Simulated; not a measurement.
**TiSi7O16: geometry relaxation (part 1 of 2)**

The run: geometry relaxation of TiSi7O16 (defect cell, 24 atoms in the cell). Method and program: DFT PBE, scalar-relativistic, plane waves, PAW, no spin polarisation.

The structure derives from a Materials Project entry. It belongs to a series of runs on one base structure; here: Ti_Si, charge +0, atoms relaxed at the host's cell.

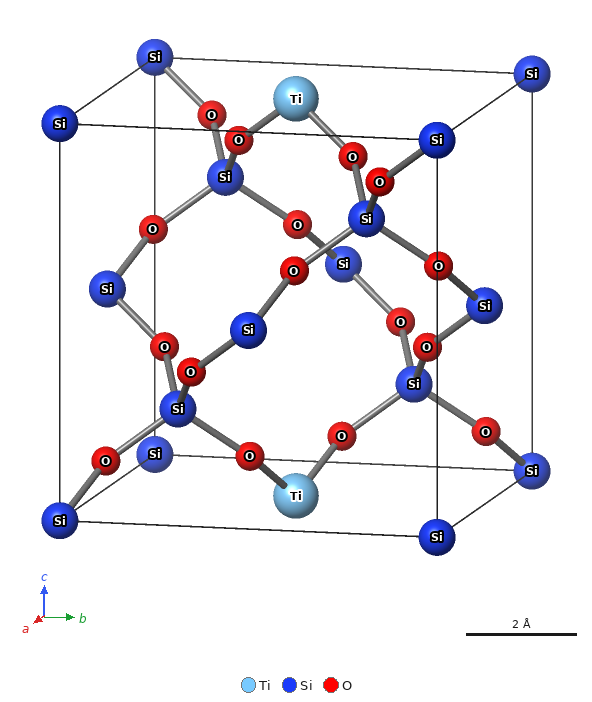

Fig. 1: The input geometry (ball-and-stick view of the cell of the calculation, seen slightly off an axis). Near neighbours in the crystal (not all of them lie inside the picture): Ti has 4 O at 1.63 Å; Si has 4 O at 1.63 Å; O has 2 Si at 1.63 Å; O has 1 Si at 1.63 Å and 1 Ti at 1.63 Å.

### Input
```yaml
crystal:
  lattice:
    - [5.0262964608, -5.0262964608, 0.0]
    - [-5.0262964608, -5.0262964608, 0.0]
    - [0.0, 0.0, -7.3717295607]
  atoms:
    - { symbol: Ti, position: [0.5, 0.5, 0.0] }
    - { symbol: Si, position: [0.0, 0.5, 0.5] }
    - { symbol: Si, position: [0.0, 1.0, 1.0] }
    - { symbol: Si, position: [0.5, 1.0, 0.5] }
    - { symbol: Si, position: [0.75, 0.25, 0.25] }
    - { symbol: Si, position: [0.25, 0.25, 0.75] }
    - { symbol: Si, position: [0.25, 0.75, 0.25] }
    - { symbol: Si, position: [0.75, 0.75, 0.75] }
    - { symbol: O, position: [0.9212397464, 0.3287602536, 0.375] }
    - { symbol: O, position: [0.4212397464, 0.3287602536, 0.875] }
    - { symbol: O, position: [0.4212397464, 0.8287602536, 0.375] }
    - { symbol: O, position: [0.9212397464, 0.8287602536, 0.875] }
    - { symbol: O, position: [0.8287602536, 0.0787602536, 0.125] }
    - { symbol: O, position: [0.3287602536, 0.0787602536, 0.625] }
    - { symbol: O, position: [0.3287602536, 0.5787602536, 0.125] }
    - { symbol: O, position: [0.8287602536, 0.5787602536, 0.625] }
    - { symbol: O, position: [0.6712397464, 0.4212397464, 0.125] }
    - { symbol: O, position: [0.1712397464, 0.4212397464, 0.625] }
    - { symbol: O, position: [0.1712397464, 0.9212397464, 0.125] }
    - { symbol: O, position: [0.6712397464, 0.9212397464, 0.625] }
    - { symbol: O, position: [0.5787602536, 0.1712397464, 0.375] }
    - { symbol: O, position: [0.0787602536, 0.1712397464, 0.875] }
    - { symbol: O, position: [0.0787602536, 0.6712397464, 0.375] }
    - { symbol: O, position: [0.5787602536, 0.6712397464, 0.875] }
  host:
    lattice:
      - [-2.5131482304, 2.5131482304, 3.6858647803]
      - [2.5131482304, -2.5131482304, 3.6858647803]
      - [2.5131482304, 2.5131482304, -3.6858647803]
    atoms:
      - { symbol: Si, position: [0.0, 0.0, 0.0] }
      - { symbol: Si, position: [0.75, 0.25, 0.5] }
      - { symbol: O, position: [0.375, 0.2174794929, 0.3424794929] }
      - { symbol: O, position: [0.9674794929, 0.625, 0.8424794929] }
      - { symbol: O, position: [0.7825205071, 0.125, 0.1575205071] }
      - { symbol: O, position: [0.875, 0.0325205071, 0.6575205071] }
basis:
  ecutwfc: 420
  xc_grid: 2
kpoints:
  mp_grid: { grid: [2, 2, 2], shift: [0.5, 0.5, 0.5] }
hamiltonian:
  xc: pbe
scf:
  occupations: { method: gaussian, width: 0.02 }
output:
  forces: true
  stress: false
  eigenvalues: true
  charged_corrections: { defect_position: [0.5, 0.5, 0.0] }
relax:
  adjacent_minimum: "off"
  f_tol: 0.03
  max_steps: 40
```

Hardware: 8 threads of Arm Neoverse V1, 24 GiB of memory available, shared host.

Launched with:
```bash
dft run input.yaml --threads 8 --pin off --max-ram 16384MiB --backend cpu --events-out ev --progress --plain --runs-dir out
```

### What the program printed
```
Engine: dft, aarch64-unknown-linux-gnu
Pseudopotentials: kind: paw
Pseudopotential: Ti, paw, valence charge 12, recommended cutoff 420 eV (normal), Ti.paw
Pseudopotential: Si, paw, valence charge 4, recommended cutoff 420 eV (normal), Si.paw
Pseudopotential: O, paw, valence charge 6, recommended cutoff 420 eV (normal), O.paw
Functional definition: PBE
  parameter kappa = 0.804
  parameter beta = 0.06672455060314922
  exchange = pbe_x(kappa = kappa, mu = beta*pi^2/3)
  correlation = pbe_c(beta = beta)
Crystal: 24 atoms, lattice volume = 372.474 Å³
Basis set: ecut = 420 eV, 7285 PW (Γ), exchange–correlation on 96×96×100 points (8 copies of the dense FFT grid, shifted against one another)
Bands: 92, of which v1, the nominal top of the filled ones, is band 68 counted from 1 (67 counted from 0)
Symmetry: 4 space group operations
Space group: P-4 (ITA 81), of the structure as read, at distance tolerance 7.2e-5 Å
k-points: 1 of 8 (time reversal used)
Non-local potential: Ti, projectors of the file, l = 0: 3, l = 1: 2, l = 2: 3, l = 3: 1
Non-local potential: Si, projectors of the file, l = 0: 2, l = 1: 2, l = 2: 2
Non-local potential: O, projectors of the file, l = 0: 2, l = 1: 2, l = 2: 1
PAW form: soft (Blöchl's): semilocal exchange-correlation on the pseudo side does not see the compensation charge
PAW one-centre angular grid: Ti, 590 points (default); XC on 64 Gauss nodes
PAW one-centre angular grid: Si, 110 points (default); XC on 64 Gauss nodes
PAW one-centre angular grid: O, 110 points (default); XC on 64 Gauss nodes
Initial density: superposition of atomic densities (neutral atoms: chi_scale 0, normalization atom), corrected by the library's trained network
Initial wavefunctions: pseudopotential atomic-orbital guess
Functional: x = pbe(κ = 0.804, μ = 0.2195149727645171), c = pbe(β = 0.06672455060314922)
SCF iter   1: F=—  HF=-16054.384771 eV  |F-HF|=—  |Δ(HF+E_count)|=         —  Δρ=1.97e-3  dr2=6.93e-3  ethr=1.77e-3  ⟨swp⟩=6.0  Hψ=406  notcnv=0  defer=14
preconditioner: auto → Resta (q_TF=auto, 2.307 Å⁻¹)  ε∞=2.9  [insulator: Δε(μ)=6.609 eV  Ē_g=15.672 eV  σ=0.020 eV  W_gap=1.00  n_scr=80 (ndim 8)  ℏωp=21.8 eV  f_vac=0.273  D(μ)=0.00/eV (n_scr^D=0)  ε∞_Penn≈2.9]
SCF iter   2: F=—  HF=-16054.395088 eV  |F-HF|=—  |Δ(HF+E_count)|=   1.03e-2  Δρ=9.70e-4  dr2=1.78e-3  ethr=5.10e-6  ⟨swp⟩=3.0  Hψ=201  notcnv=0  defer=15
SCF iter   3: F=—  HF=-16054.397614 eV  |F-HF|=—  |Δ(HF+E_count)|=   2.53e-3  Δρ=4.13e-4  dr2=4.39e-4  ethr=1.31e-6  ⟨swp⟩=2.0  Hψ=122  notcnv=0  defer=15
SCF iter   4: F=—  HF=-16054.398387 eV  |F-HF|=—  |Δ(HF+E_count)|=   7.73e-4  Δρ=1.36e-4  dr2=5.75e-5  ethr=3.22e-7  ⟨swp⟩=2.0  Hψ=134  notcnv=0  defer=15
iter 5 did not close the SCF: its close was put off for the readings that it lacked (scf_convergence_deferred on its scf_iter line)
SCF iter   5: F=-16054.398394 eV  HF=-16054.398397 eV  |F-HF|=2.36e-6  |Δ(HF+E_count)|=   9.85e-6  Δρ=6.29e-5  dr2=1.47e-5  ethr=4.23e-8  ⟨swp⟩=2.0  Hψ=137  notcnv=0  defer=15
SCF iter   6: F=-16054.398398 eV  HF=-16054.398401 eV  |F-HF|=2.72e-6  |Δ(HF+E_count)|=   4.27e-6  Δρ=3.41e-5  dr2=4.45e-6  ethr=1.08e-8  ⟨swp⟩=12.0  Hψ=510  notcnv=0
SCF 1 converged in 6 iterations: F = -16054.398398 eV  dr2 = 4.45e-6
  greatest PAW one-centre occupation: 0.999 electrons in one spin orbital (limit 2), on the Ti atom at site 0 (counted from 0), in its partial waves of l = 0
relax step   1: F+E_penalty+E_count = -16054.39839817 eV  Δ(F+E_penalty+E_count) = +0.000e0 eV  max|allowed force component| = 6.537e0 eV/Å  Δτ_max = 0.0000 Å  (6 SCF iters, dr2 threshold 2.25e-5 eV, accepted)
Initial density: handed on by an earlier stage of this run
Initial wavefunctions: those handed on with the density
iter 1 solved again at ethr=6.89e-4 eV; its pass at ethr=3.10e-3 eV (dr2=9.37e-1 eV) is discarded
SCF iter   1: F=—  HF=-16056.676741 eV  |F-HF|=—  |Δ(HF+E_count)|=         —  Δρ=1.34e-2  dr2=9.52e-1  ethr=6.89e-4  ⟨swp⟩=1.0  Hψ=389  notcnv=0  defer=15
preconditioner: auto → Resta (q_TF=auto, 2.307 Å⁻¹)  ε∞=2.9  [insulator: Δε(μ)=6.473 eV  Ē_g=15.623 eV  σ=0.020 eV  W_gap=1.00  n_scr=80 (ndim 8)  ℏωp=21.8 eV  f_vac=0.270  D(μ)=0.00/eV (n_scr^D=0)  ε∞_Penn≈2.9]
SCF iter   2: F=—  HF=-16056.488950 eV  |F-HF|=—  |Δ(HF+E_count)|=   1.88e-1  Δρ=7.04e-3  dr2=1.28e-1  ethr=6.89e-4  ⟨swp⟩=5.0  Hψ=167  notcnv=0  defer=15
SCF iter   3: F=—  HF=-16056.464627 eV  |F-HF|=—  |Δ(HF+E_count)|=   2.43e-2  Δρ=2.98e-3  dr2=2.45e-2  ethr=9.41e-5  ⟨swp⟩=3.0  Hψ=186  notcnv=0  defer=18
SCF iter   4: F=—  HF=-16056.462009 eV  |F-HF|=—  |Δ(HF+E_count)|=   2.62e-3  Δρ=1.32e-3  dr2=4.42e-3  ethr=1.80e-5  ⟨swp⟩=3.0  Hψ=132  notcnv=0  defer=18
SCF iter   5: F=—  HF=-16056.461788 eV  |F-HF|=—  |Δ(HF+E_count)|=   2.21e-4  Δρ=3.07e-4  dr2=3.10e-4  ethr=3.25e-6  ⟨swp⟩=2.0  Hψ=116  notcnv=0  defer=18
SCF iter   6: F=-16056.461845 eV  HF=-16056.461852 eV  |F-HF|=7.06e-6  |Δ(HF+E_count)|=   6.36e-5  Δρ=9.13e-5  dr2=3.22e-5  ethr=7.35e-8  ⟨swp⟩=13.0  Hψ=557  notcnv=0
SCF 2 converged in 6 iterations: F = -16056.461845 eV  dr2 = 3.22e-5
relax step   2: F+E_penalty+E_count = -16056.46184460 eV  Δ(F+E_penalty+E_count) = -2.063e0 eV  max|allowed force component| = 2.133e0 eV/Å  Δτ_max = 0.0902 Å  (6 SCF iters, dr2 threshold 1.00e-4 eV, accepted)
iter 1 solved again at ethr=2.44e-4 eV; its pass at ethr=3.10e-3 eV (dr2=3.32e-1 eV) is discarded
SCF iter   1: F=—  HF=-16056.980326 eV  |F-HF|=—  |Δ(HF+E_count)|=         —  Δρ=7.95e-3  dr2=3.39e-1  ethr=2.44e-4  ⟨swp⟩=1.0  Hψ=298  notcnv=0  defer=18
preconditioner: auto → Resta (q_TF=auto, 2.307 Å⁻¹)  ε∞=3.0  [insulator: Δε(μ)=5.510 eV  Ē_g=15.425 eV  σ=0.020 eV  W_gap=1.00  n_scr=80 (ndim 8)  ℏωp=21.8 eV  f_vac=0.266  D(μ)=0.00/eV (n_scr^D=0)  ε∞_Penn≈3.0]
SCF iter   2: F=—  HF=-16056.919947 eV  |F-HF|=—  |Δ(HF+E_count)|=   6.04e-2  Δρ=4.84e-3  dr2=6.67e-2  ethr=2.44e-4  ⟨swp⟩=3.0  Hψ=154  notcnv=0  defer=18
SCF iter   3: F=—  HF=-16056.908440 eV  |F-HF|=—  |Δ(HF+E_count)|=   1.15e-2  Δρ=2.10e-3  dr2=1.46e-2  ethr=4.90e-5  ⟨swp⟩=3.0  Hψ=171  notcnv=0  defer=18
SCF iter   4: F=—  HF=-16056.906630 eV  |F-HF|=—  |Δ(HF+E_count)|=   1.81e-3  Δρ=9.43e-4  dr2=2.68e-3  ethr=1.08e-5  ⟨swp⟩=2.0  Hψ=79  notcnv=0  defer=18
SCF iter   5: F=—  HF=-16056.906442 eV  |F-HF|=—  |Δ(HF+E_count)|=   1.88e-4  Δρ=2.16e-4  dr2=1.59e-4  ethr=1.97e-6  ⟨swp⟩=2.0  Hψ=115  notcnv=0  defer=18
SCF iter   6: F=-16056.906476 eV  HF=-16056.906480 eV  |F-HF|=3.85e-6  |Δ(HF+E_count)|=   3.81e-5  Δρ=6.80e-5  dr2=1.83e-5  ethr=7.35e-8  ⟨swp⟩=13.0  Hψ=559  notcnv=0
SCF 3 converged in 6 iterations: F = -16056.906476 eV  dr2 = 1.83e-5
relax step   3: F+E_penalty+E_count = -16056.90647649 eV  Δ(F+E_penalty+E_count) = -4.446e-1 eV  max|allowed force component| = 4.738e-1 eV/Å  Δτ_max = 0.0646 Å  (6 SCF iters, dr2 threshold 1.00e-4 eV, accepted)
iter 1 solved again at ethr=3.27e-4 eV; its pass at ethr=3.10e-3 eV (dr2=4.45e-1 eV) is discarded
SCF iter   1: F=—  HF=-16057.134603 eV  |F-HF|=—  |Δ(HF+E_count)|=         —  Δρ=1.29e-2  dr2=4.57e-1  ethr=3.27e-4  ⟨swp⟩=1.0  Hψ=331  notcnv=0  defer=18
preconditioner: auto → Resta (q_TF=auto, 2.307 Å⁻¹)  ε∞=3.1  [insulator: Δε(μ)=4.920 eV  Ē_g=15.057 eV  σ=0.020 eV  W_gap=1.00  n_scr=80 (ndim 8)  ℏωp=21.8 eV  f_vac=0.254  D(μ)=0.00/eV (n_scr^D=0)  ε∞_Penn≈3.1]
SCF iter   2: F=—  HF=-16057.012473 eV  |F-HF|=—  |Δ(HF+E_count)|=   1.22e-1  Δρ=6.37e-3  dr2=1.14e-1  ethr=3.27e-4  ⟨swp⟩=3.0  Hψ=132  notcnv=0  defer=18
SCF iter   3: F=—  HF=-16056.988273 eV  |F-HF|=—  |Δ(HF+E_count)|=   2.42e-2  Δρ=2.90e-3  dr2=3.38e-2  ethr=8.42e-5  ⟨swp⟩=3.0  Hψ=137  notcnv=0  defer=18
SCF iter   4: F=—  HF=-16056.982671 eV  |F-HF|=—  |Δ(HF+E_count)|=   5.60e-3  Δρ=1.06e-3  dr2=3.96e-3  ethr=2.48e-5  ⟨swp⟩=3.0  Hψ=153  notcnv=0  defer=18
SCF iter   5: F=—  HF=-16056.982691 eV  |F-HF|=—  |Δ(HF+E_count)|=   2.02e-5  Δρ=3.35e-4  dr2=3.45e-4  ethr=2.91e-6  ⟨swp⟩=2.0  Hψ=133  notcnv=0  defer=18
SCF iter   6: F=—  HF=-16056.982768 eV  |F-HF|=—  |Δ(HF+E_count)|=   7.67e-5  Δρ=9.56e-5  dr2=3.87e-5  ethr=2.54e-7  ⟨swp⟩=3.0  Hψ=150  notcnv=0  defer=18
SCF iter   7: F=-16056.982795 eV  HF=-16056.982793 eV  |F-HF|=1.54e-6  |Δ(HF+E_count)|=   2.56e-5  Δρ=4.20e-5  dr2=6.73e-6  ethr=1.03e-8  ⟨swp⟩=15.0  Hψ=511  notcnv=0
SCF 4 converged in 7 iterations: F = -16056.982795 eV  dr2 = 6.73e-6
relax step   4: F+E_penalty+E_count = -16056.98279471 eV  Δ(F+E_penalty+E_count) = -7.632e-2 eV  max|allowed force component| = 4.555e-1 eV/Å  Δτ_max = 0.1340 Å  (7 SCF iters, dr2 threshold 1.40e-5 eV, accepted)
SCF iter   1: F=—  HF=-16057.080475 eV  |F-HF|=—  |Δ(HF+E_count)|=         —  Δρ=5.94e-3  dr2=9.04e-2  ethr=5.41e-4  ⟨swp⟩=4.0  Hψ=199  notcnv=0  defer=18
preconditioner: auto → Resta (q_TF=auto, 2.307 Å⁻¹)  ε∞=3.0  [insulator: Δε(μ)=4.789 eV  Ē_g=15.220 eV  σ=0.020 eV  W_gap=1.00  n_scr=80 (ndim 8)  ℏωp=21.8 eV  f_vac=0.254  D(μ)=0.00/eV (n_scr^D=0)  ε∞_Penn≈3.0]
SCF iter   2: F=—  HF=-16057.056583 eV  |F-HF|=—  |Δ(HF+E_count)|=   2.39e-2  Δρ=2.79e-3  dr2=2.24e-2  ethr=6.65e-5  ⟨swp⟩=3.0  Hψ=170  notcnv=0  defer=18
SCF iter   3: F=—  HF=-16057.051762 eV  |F-HF|=—  |Δ(HF+E_count)|=   4.82e-3  Δρ=1.56e-3  dr2=9.00e-3  ethr=1.65e-5  ⟨swp⟩=2.0  Hψ=128  notcnv=0  defer=18
SCF iter   4: F=—  HF=-16057.050554 eV  |F-HF|=—  |Δ(HF+E_count)|=   1.21e-3  Δρ=6.16e-4  dr2=1.44e-3  ethr=6.61e-6  ⟨swp⟩=2.0  Hψ=147  notcnv=0  defer=18
SCF iter   5: F=—  HF=-16057.050339 eV  |F-HF|=—  |Δ(HF+E_count)|=   2.14e-4  Δρ=1.92e-4  dr2=1.08e-4  ethr=1.06e-6  ⟨swp⟩=2.0  Hψ=115  notcnv=0  defer=18
SCF iter   6: F=-16057.050363 eV  HF=-16057.050364 eV  |F-HF|=7.65e-7  |Δ(HF+E_count)|=   2.45e-5  Δρ=5.22e-5  dr2=1.06e-5  ethr=9.53e-9  ⟨swp⟩=13.0  Hψ=539  notcnv=0
SCF 5 converged in 6 iterations: F = -16057.050363 eV  dr2 = 1.06e-5
relax step   5: F+E_penalty+E_count = -16057.05036300 eV  Δ(F+E_penalty+E_count) = -6.757e-2 eV  max|allowed force component| = 6.462e-2 eV/Å  Δτ_max = 0.0571 Å  (6 SCF iters, dr2 threshold 1.30e-5 eV, accepted)
SCF iter   1: F=—  HF=-16057.050610 eV  |F-HF|=—  |Δ(HF+E_count)|=         —  Δρ=2.90e-4  dr2=3.05e-4  ethr=2.38e-6  ⟨swp⟩=3.0  Hψ=183  notcnv=0  defer=18
preconditioner: auto → Resta (q_TF=auto, 2.307 Å⁻¹)  ε∞=3.1  [insulator: Δε(μ)=4.755 eV  Ē_g=15.178 eV  σ=0.020 eV  W_gap=1.00  n_scr=80 (ndim 8)  ℏωp=21.8 eV  f_vac=0.257  D(μ)=0.00/eV (n_scr^D=0)  ε∞_Penn≈3.1]
SCF iter   2: F=—  HF=-16057.050531 eV  |F-HF|=—  |Δ(HF+E_count)|=   7.91e-5  Δρ=1.44e-4  dr2=8.16e-5  ethr=2.24e-7  ⟨swp⟩=1.0  Hψ=106  notcnv=0  defer=18
SCF iter   3: F=—  HF=-16057.050810 eV  |F-HF|=—  |Δ(HF+E_count)|=   2.79e-4  Δρ=6.53e-5  dr2=1.55e-5  ethr=6.00e-8  ⟨swp⟩=2.0  Hψ=122  notcnv=0  defer=18
SCF iter   4: F=—  HF=-16057.050807 eV  |F-HF|=—  |Δ(HF+E_count)|=   2.73e-6  Δρ=2.48e-5  dr2=2.43e-6  ethr=1.14e-8  ⟨swp⟩=2.0  Hψ=140  notcnv=0  defer=18
SCF iter   5: F=—  HF=-16057.050807 eV  |F-HF|=—  |Δ(HF+E_count)|=   1.26e-7  Δρ=1.28e-5  dr2=6.83e-7  ethr=1.79e-9  ⟨swp⟩=2.0  Hψ=126  notcnv=0  defer=18
SCF iter   6: F=-16057.050807 eV  HF=-16057.050807 eV  |F-HF|=3.07e-9  |Δ(HF+E_count)|=   3.21e-8  Δρ=3.58e-6  dr2=6.67e-8  ethr=7.35e-11  ⟨swp⟩=9.0  Hψ=490  notcnv=0
SCF 6 converged in 6 iterations: F = -16057.050807 eV  dr2 = 6.67e-8
relax step   6: F+E_penalty+E_count = -16057.05080668 eV  Δ(F+E_penalty+E_count) = -4.437e-4 eV  max|allowed force component| = 7.435e-3 eV/Å  Δτ_max = 0.0038 Å  (6 SCF iters, accepted)
```

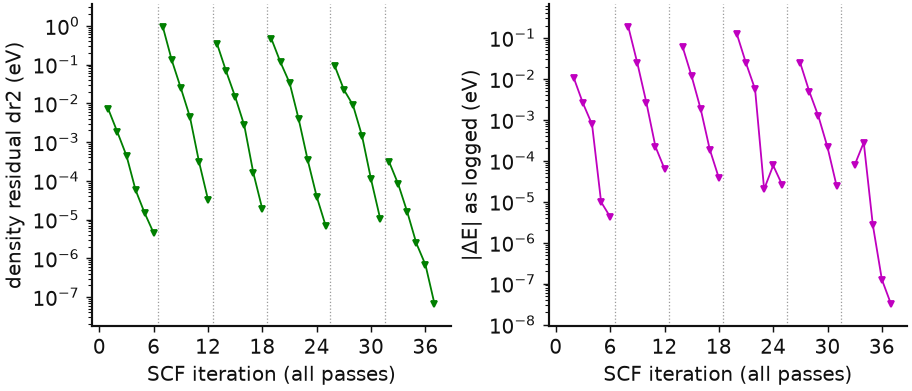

Fig. 2: Convergence of the self-consistent field: density residual dr2 and size of the energy change against the SCF iteration. The dotted lines part the SCF passes of the relaxation: geometry steps, rejected trials and re-solves on a re-selected basis. The 6 passes take 6 to 7 iterations each, 37 in all.

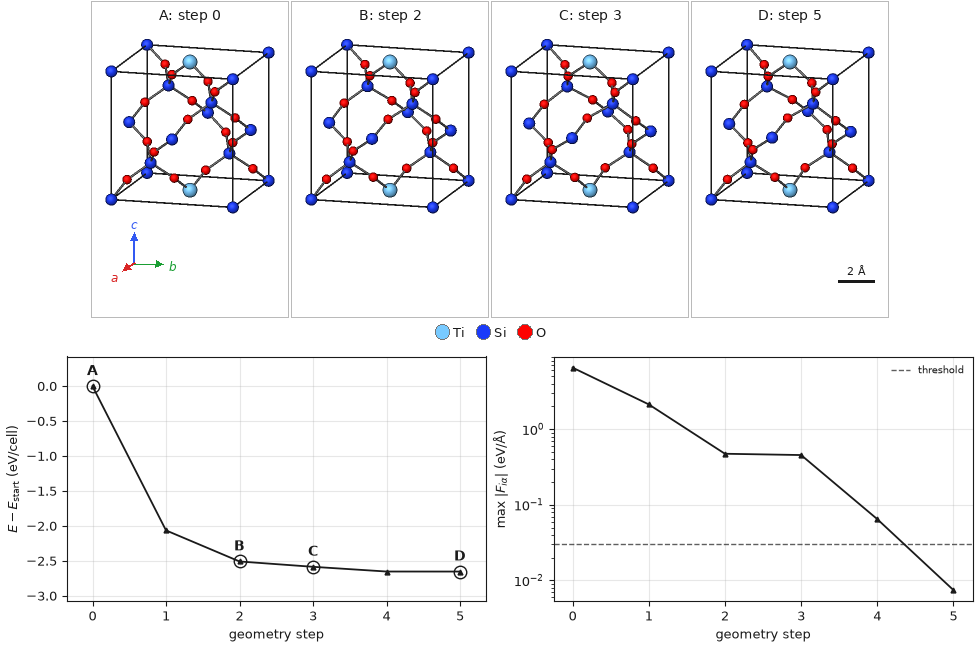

Fig. 3: Frames of the relaxation (ball-and-stick view of the cell of the calculation, seen slightly off an axis) above the curves, on which the letters mark them (the first geometry is step 0 here and step 1 in the log).

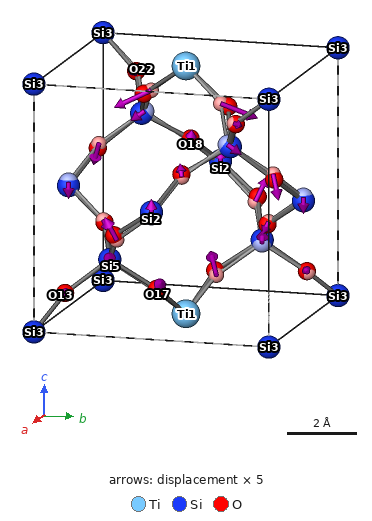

Fig. 4: Start (faint) and end (solid) with the displacements as pink arrows, magnified 5 times (ball-and-stick view of the cell of the calculation, seen slightly off an axis). The largest moves, 0.24 Å, are those of O10, O15, O17 and O24. By element the largest moves are O 0.24 Å, Si 0.10 Å. Ti stays in place. The lattice vectors keep their values. Distances before and after: Ti1–O10 1.626 → 1.805 Å, Si3–O12 1.626 → 1.621 Å. Among the angles that change: Ti1–O10–Si6 146.8° → 136.5°, Si4–O21–Si5 146.8° → 142.2°, O14–Si4–O20 111.0° → 114.8°. After 5 geometry steps the energy has fallen by 2.652 eV per cell of the calculation. The largest force component goes from 6.5 to 0.0074 eV/Å. (Atoms are counted from 1 in the order of the input.)

Time and hardware: the PBE relaxation behind this (24 atoms in its input) needed 7 s (wall time) on 8 threads of Arm Neoverse V1. The machine was shared with other jobs. The program was a development build.
